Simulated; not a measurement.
**Carriers in Bi2Se3 (Paraguanajuatite)**

How do electrons and holes move in Bi2Se3 (Paraguanajuatite)? Find the band edges, their curvature and the transport coefficients against doping.

Program: an electronic-structure code. Level of theory: DFT PBEsol, scalar-relativistic, plane waves, PAW. Results are calculated unless marked as measured.

**What experiment says.**

“Pressure-induced phase transition in Bi2Se3 at 3 GPa: electronic topological transition or not?” (2016, arxiv:1602.05854) quotes from earlier work for Bi2Se3, rhombohedral alpha (bulk crystal): band gap (bulk band gap, quoted from earlier experiment) about 0.35 eV [literature value quoted in passing; method, temperature and doping not given].

For Bi2Se3, rhombohedral tetradymite type (quoted from earlier work), “Nuclear magnetic resonance as a probe of electronic states of Bi2Se3” (2013, arxiv:1304.6768) quotes earlier work: effective mass (conduction electron effective mass from ARPES) 0.19 m0 [literature ARPES value used as input to the Pauli susceptibility; sample doping and …].

This is a report of a sequence of runs, with most program output left out.

### Step 1. Starting point

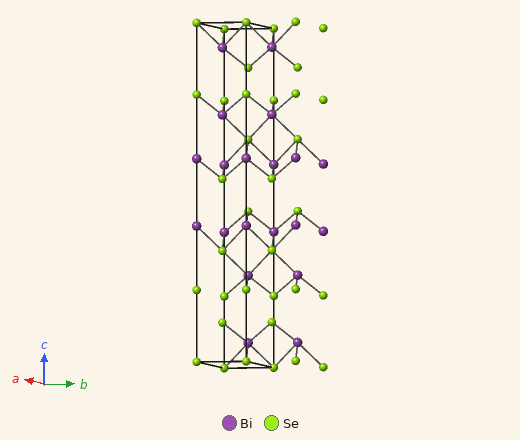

The starting structure, seen from a free direction (bismuth purple, selenium green). 1×2×1 cells are drawn. This picture shows the conventional cell, with its axes. Bonds to atoms that aren't drawn are left out. Some periodic images of atoms are drawn too.

### Step 2. A first look on a coarse mesh

A cheap first run: it tells metal from semiconductor and sets the mesh and the occupations of what follows.

The input, input.yaml:

```yaml
crystal:
  lattice:
    - [2.0715, 1.195981, 9.545333]
    - [-2.0715, 1.195981, 9.545333]
    - [0.0, -2.391962, 9.545333]
  atoms:
    - { symbol: Bi, position: [0.4008, 0.4008, 0.4008] }
    - { symbol: Bi, position: [0.5992, 0.5992, 0.5992] }
    - { symbol: Se, position: [1.0, 0.0, 0.0] }
    - { symbol: Se, position: [0.2117, 0.2117, 0.2117] }
    - { symbol: Se, position: [0.7883, 0.7883, 0.7883] }
kpoints:
  mp_grid: { grid: [6, 6, 6] }
hamiltonian:
  xc: pbesol
scf:
  occupations: { method: gaussian, width: 0.1 }
output:
  forces: true
  stress: true
  eigenvalues: true
```

Started as:

```
$ dft run input.yaml --threads 16 --pin off --max-ram 61440MiB --backend cuda --events-out ev --progress --plain --runs-dir out
```

The job ended after 2.2 s (1 × NVIDIA GB200 with 16 threads of Arm Neoverse V2, shared host; peak memory 1.1 GiB).

This step gave:

```
free energy                         : -40758.5134 eV
energy at zero smearing             : -40758.5133 eV
pressure                            : -0.3459 GPa
energy per atom                     : -8151.7027 eV
volume per atom                     : 28.38 Å³
VBM k                               : 0, 0, 0
CBM k                               : 0, 0, 0
gap on the ground-state mesh        : 0.1443 eV
direct gap on the ground-state mesh : 0.1443 eV
```

Force by atom:

```csv
atom,x (eV/Å),y (eV/Å),z (eV/Å),size
Bi1,0.000,0.000,-0.179,0.179
Bi2,0.000,0.000,0.179,0.179
Se3,0.000,0.000,0.000,0.000
Se4,0.000,0.000,-0.080,0.080
Se5,0.000,0.000,0.080,0.080
```

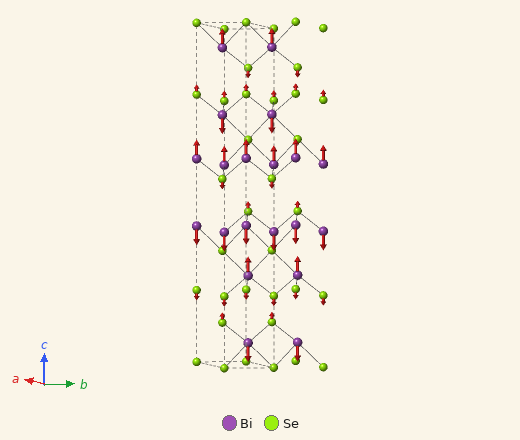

Force as arrows, the longest 0.179 eV/Å. Bonds to atoms that aren't drawn are left out. 1×2×1 conventional cells are drawn. Some periodic images of atoms are drawn too.

The cell starts near rest (-0.3 GPa), and the mesh shows a gap of 0.14 eV.

### Step 3. Relaxation

Band edges move by tens of meV for each per cent of volume, so cell and ions are relaxed before anything is read from the bands.

input.yaml, the sections that differ from step 2:

```yaml
kpoints:
  mp_grid: { grid: [12, 12, 12] }
scf:
  occupations: { method: gaussian, width: 0.01 }
relax:
  adjacent_minimum: "off"
  f_tol: 0.005
  max_steps: 80
  cell: { stress_tol: 0.05 }
# crystal, hamiltonian, output: as in step 2
```

It took 5.5 s on 1 × NVIDIA GB200 with 16 threads; peak memory 1.1 GiB.

The steps of the relaxation:

```csv
step,energy less that of the first step (eV),largest force component (eV/Å),pressure (GPa),volume (Å³)
1,0.0000,0.1517,-0.31,141.89
2,0.0022,0.2304,0.25,140.28
3,-0.0037,0.0032,-0.02,140.94
4,-0.0035,0.0032,-0.02,140.94
```

The log counts 1 steps on a newly chosen plane-wave basis, not all of them marked here; energy and pressure can jump at such steps. Relaxation step 2 was tried and not accepted.

The run keeps the 12 symmetry operations that it works with, so distortions that break them were not tested.

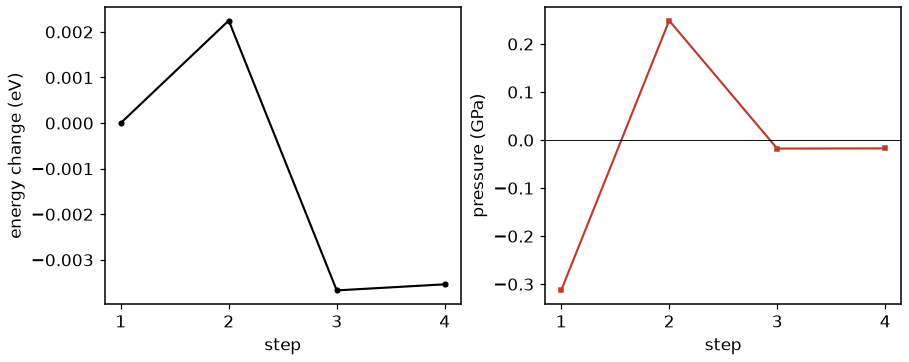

Energy and pressure along the relaxation.

```csv
"conventional cell, symmetrised",before,after,change
a (Å),4.143,4.130,-0.3 %
b (Å),4.143,4.130,-0.3 %
c (Å),28.636,28.620,-0.1 %
volume (Å³/atom),28.38,28.19,-0.7 %
```

The atoms that moved most (Å, as changes of fractional coordinates times the final cell):

```csv
atom,dx,dy,dz,length
Bi1,0.000,0.000,-0.016,0.016
Bi2,0.000,0.000,0.016,0.016
```

Final coordinates:

```cif
data_structure
_symmetry_space_group_name_H-M 'P 1'
_symmetry_Int_Tables_number 1
_cell_length_a 9.8334
_cell_length_b 9.8334
_cell_length_c 9.8334
_cell_angle_alpha 24.246
_cell_angle_beta 24.246
_cell_angle_gamma 24.246
_cell_volume 140.94
loop_
_atom_site_label
_atom_site_type_symbol
_atom_site_fract_x
_atom_site_fract_y
_atom_site_fract_z
_atom_site_occupancy
Bi1 Bi 0.40026 0.40026 0.40026 1
Bi2 Bi 0.59974 0.59974 0.59974 1
Se3 Se 0.00000 0.00000 0.00000 1
Se4 Se 0.21164 0.21164 0.21164 1
Se5 Se 0.78836 0.78836 0.78836 1
```

Numbers from this step:

```
free energy                         : -40758.5147 eV
pressure                            : -0.01748 GPa
energy per atom                     : -8151.7029 eV
volume per atom                     : 28.19 Å³
gap on the ground-state mesh        : 0.1227 eV
direct gap on the ground-state mesh : 0.1227 eV
```

The relaxation ends with a largest force component of 0.0032 eV/Å and a pressure of -0.02 GPa.

### Step 4. Tight relaxation

The runs that follow take small differences, which need a base closer to rest than an ordinary relaxation gives.

input.yaml, the sections that differ from step 3:

```yaml
crystal:
  lattice:
    - [2.0651702657, 1.1923266088, 9.5399065714]
    - [-2.0651702657, 1.1923266088, 9.5399065714]
    - [0.0, -2.3846532177, 9.5399065714]
  atoms:
    - { symbol: Bi, position: [0.4002584122, 0.4002584122, 0.4002584122] }
    - { symbol: Bi, position: [0.5997415878, 0.5997415878, 0.5997415878] }
    - { symbol: Se, position: [1.0, 0.0, 0.0] }
    - { symbol: Se, position: [0.2116390562, 0.2116390562, 0.2116390562] }
    - { symbol: Se, position: [0.7883609438, 0.7883609438, 0.7883609438] }
relax:
  adjacent_minimum: "off"
  f_tol: 0.001
  max_steps: 60
  cell: { stress_tol: 0.01 }
# kpoints, hamiltonian, scf, output: as in step 3
```

Wall time 6.8 s (1 × NVIDIA GB200 with 16 threads); peak memory 1.2 GiB.

Little changed from the start: no atom moved by 0.005 Å and no cell edge by 0.1 %.

This step gave:

| Property | Result |
| --- | --- |
| pressure | -0.001330 GPa |
| volume per atom | 28.18 Å³ |
| gap on the ground-state mesh | 0.1219 eV |
| direct gap on the ground-state mesh | 0.1219 eV |

Between step 3 and this run (other force threshold) the value for the gap on the ground-state mesh moves from 0.123 eV to 0.122 eV.

### Step 5. Bands over the whole zone

Transport needs the bands over the whole zone. They are solved at fixed density on 12×12×12 points, with empty bands.

The input, input.yaml:

```yaml
crystal:
  lattice:
    - [2.06510873, 1.1922910811, 9.53835432]
    - [-2.06510873, 1.1922910811, 9.53835432]
    - [0.0, -2.3845821623, 9.53835432]
  atoms:
    - { symbol: Bi, position: [0.4002414184, 0.4002414184, 0.4002414184] }
    - { symbol: Bi, position: [0.5997585816, 0.5997585816, 0.5997585816] }
    - { symbol: Se, position: [1.0, 0.0, 0.0] }
    - { symbol: Se, position: [0.2116489415, 0.2116489415, 0.2116489415] }
    - { symbol: Se, position: [0.7883510585, 0.7883510585, 0.7883510585] }
kpoints:
  mp_grid: { grid: [12, 12, 12] }
  band_path:
    path:
      - [[0.0, 0.0, 0.0], [0.5, 0.0, 0.0], [0.5, 0.17708328, -0.17708328]]
      - [[0.82291672, 0.5, 0.17708328], [0.5, 0.5, 0.5], [0.0, 0.0, 0.0], [0.33854164, 0.0, -0.33854164]]
      - [[0.66145836, 0.33854164, 0.0], [0.5, 0.5, 0.0], [0.66145836, 0.66145836, 0.17708328], [0.5, 0.5, 0.5]]
    npoints: 8
hamiltonian:
  xc: pbesol
scf:
  occupations: { method: gaussian, width: 0.01 }
  n_extra_bands: 11
output:
  eigenvalues: true
  boltztrap: { nscf_kmesh: [12, 12, 12] }
checkpoint:
  read: start.run
  write: ck
  compress: false
  write_wavefunctions: false
  write_every: 100000
```

Elapsed: 2.6 s, on 1 × NVIDIA GB200 with 16 threads; peak memory 1.2 GiB; 8.4 s of CPU time.

The electronic bands at the labelled points (eV, zero at the Fermi level of the run; v1 is the highest filled band, c1 the lowest empty one):

```csv
point,v4,v3,v2,v1,c1,c2,c3,c4
Γ,-1.91,-1.29,-1.29,-0.06,0.06,1.27,1.27,2.02
L,-3.08,-2.29,-1.33,-0.64,0.70,1.78,2.87,3.02
B1,-2.76,-2.01,-1.17,-0.80,1.50,2.10,2.75,3.69
jump to B,-2.76,-2.01,-1.17,-0.80,1.50,2.10,2.75,3.69
Z,-1.62,-1.49,-1.49,-0.59,0.55,1.58,1.58,1.94
Γ,-1.91,-1.29,-1.29,-0.06,0.06,1.27,1.27,2.02
X,-3.12,-1.86,-1.34,-0.78,1.51,2.40,2.48,3.94
jump to Q,-3.12,-1.86,-1.34,-0.78,1.51,2.40,2.48,3.94
F,-2.02,-1.99,-1.76,-1.10,1.20,1.83,2.46,2.90
P1,-2.53,-1.63,-1.50,-1.25,1.20,1.89,2.22,2.87
Z,-1.62,-1.49,-1.49,-0.59,0.55,1.58,1.58,1.94
```

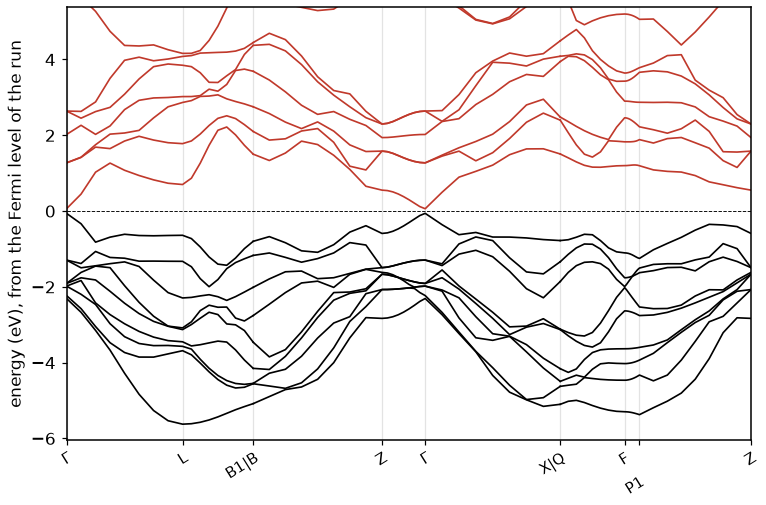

Electronic bands along the path; lines of filled and empty bands in two colours.

On this path the gap is direct, 0.12 eV, with the valence top at Γ and the conduction bottom at Γ.

### Step 6. Search between mesh points

An extremum need not lie on a mesh point. Small steps around each candidate give slope and curvature, and a Newton step moves towards the true extremum.

input.yaml, the sections that differ from step 5:

```yaml
kpoints:
  mp_grid: { grid: [12, 12, 12] }
output:
  eigenvalues: true
  eigenstates:
    kpoints:
      - [0.166666667, 0.166666667, -0.5]
      - [0.190910138, 0.142423195, -0.5]
      - [0.180663641, 0.180663641, -0.527993949]
      - [0.278642765, 0.278642765, -0.388023901]
      - [0.193706745, 0.159421299, -0.519794711]
      - [0.173912034, 0.139626588, -0.480205289]
      - [0.262988448, 0.228703002, -0.420820941]
      - [0.104630331, 0.070344885, -0.579179059]
      [... 30 more points cut here ...]
# crystal, hamiltonian, scf, checkpoint: as in step 5
```

It took 2.5 s on 1 × NVIDIA GB200 with 16 threads; peak memory 1.1 GiB.

### Step 7. Locating the extrema

input.yaml, the sections that differ from step 6:

```yaml
output:
  eigenvalues: true
  eigenstates:
    kpoints:
      - [0.191278315, 0.191278315, -0.506387354]
      - [0.199359472, 0.183197158, -0.506387354]
      - [0.195943973, 0.195943973, -0.51571867]
      - [0.228603681, 0.228603681, -0.469061987]
      - [0.200291675, 0.188863193, -0.512985591]
      - [0.193693438, 0.182264956, -0.499789116]
      - [0.223385576, 0.211957094, -0.479994334]
      - [0.170599537, 0.159171055, -0.532780373]
      [... 30 more points cut here ...]
# crystal, kpoints, hamiltonian, scf, checkpoint: as in step 6
```

The job ended after 3.8 s (1 × NVIDIA GB200 with 16 threads; peak memory 1.1 GiB).

### Step 8. Curvature at the band edges

Central differences along 13 directions give the curvature at each extremum. Two step lengths are used, which the caption names.

input.yaml, the sections that differ from step 7:

```yaml
output:
  eigenvalues: true
  eigenstates:
    kpoints:
      - [0.0, 0.0, 0.0]
      - [0.002629378, -0.002629378, 0.0]
      - [0.001518072, 0.001518072, -0.003036144]
      - [0.01214461, 0.01214461, 0.01214461]
      - [0.00293269, -0.000785812, -0.002146878]
      - [0.000785812, -0.00293269, 0.002146878]
      - [0.010446787, 0.006728285, 0.008587536]
      - [-0.006728285, -0.010446787, -0.008587536]
      [... 257 more points cut here ...]
# crystal, kpoints, hamiltonian, scf, checkpoint: as in step 7
```

The job ended after 2.6 s (1 × NVIDIA GB200 with 16 threads; peak memory 1.3 GiB).

Numbers from this step:

```
gap                             : 0.1219 eV
least direct gap at the extrema : 0.1219 eV
```

Principal masses from central differences at 0.008 and 0.03 1/Å; none where several bands meet, where no mass tensor could be fitted or where the gap at the point is too small for a parabola; further search points (duplicates, points on the flank of a listed extremum, points without a mass tensor) are left out. Band extrema:

```csv
band,point,k1,k2,k3,valleys in the zone,degeneracy,E - E_VBM (eV),direct gap there (eV),m1 (m_e),m2 (m_e),m3 (m_e),DOS mass of one valley (m_e),conductivity mass (m_e),non-parabolicity (1/eV)
conduction,"(0,0,0)",0,0,0,1,1,0.1219,0.1219,0.0786,0.0897,0.0897,0.0859,0.0857,3.9
conduction,"(0.18,0.18,0.49)",0.1818,0.1818,0.4856,6,1,0.7278,1.064,0.107,0.152,0.542,0.207,0.169,1.1
conduction,"(0,0,-0.5)",0,0,-0.5,3,1,0.7606,1.34,0.0955,0.15,3.77,0.378,0.173,0.99
valence,"(0,0,0)",0,0,0,1,1,0,0.1219,0.078,0.143,0.143,0.117,0.112,5.8
```

Cartesian directions of the cell. Directional masses, by row:

```csv
band,point,branch from the edge,offset from the edge (eV),m along 100 (m_e),m along 010 (m_e),m along 001 (m_e),m along 110 (m_e),m along 101 (m_e),m along 011 (m_e),m along 111 (m_e)
conduction,"(0,0,0)",1,0,0.0896,0.0896,0.0783,0.0896,0.0839,0.0841,0.0856
conduction,"(0.18,0.18,0.49)",1,0,0.107,0.509,0.155,0.177,0.127,0.289,0.184
conduction,"(0,0,-0.5)",1,0,0.0954,2.4,0.154,0.183,0.118,0.404,0.195
valence,"(0,0,0)",1,0,0.143,0.143,0.0777,0.143,0.101,0.101,0.112
```

The refined gap is 0.122 eV, within a few meV of the value on the ground-state mesh. Spin–orbit coupling is left out, and with these heavy atoms it can move the edges and change the masses.

(Continued in part 2 of 2.)

[Launcher and loader lines and one remark on files are left out of these logs.]

[Logs are printed without paths, hosts, clocks, repeated set-up lines and the standing remarks that a program may print on its own settings, such as how far it seeks lower states.]

[Hosts, paths, dates, database ids (printed as entryN), source tags and the programs' standing remarks are cut or masked in the printed files.]
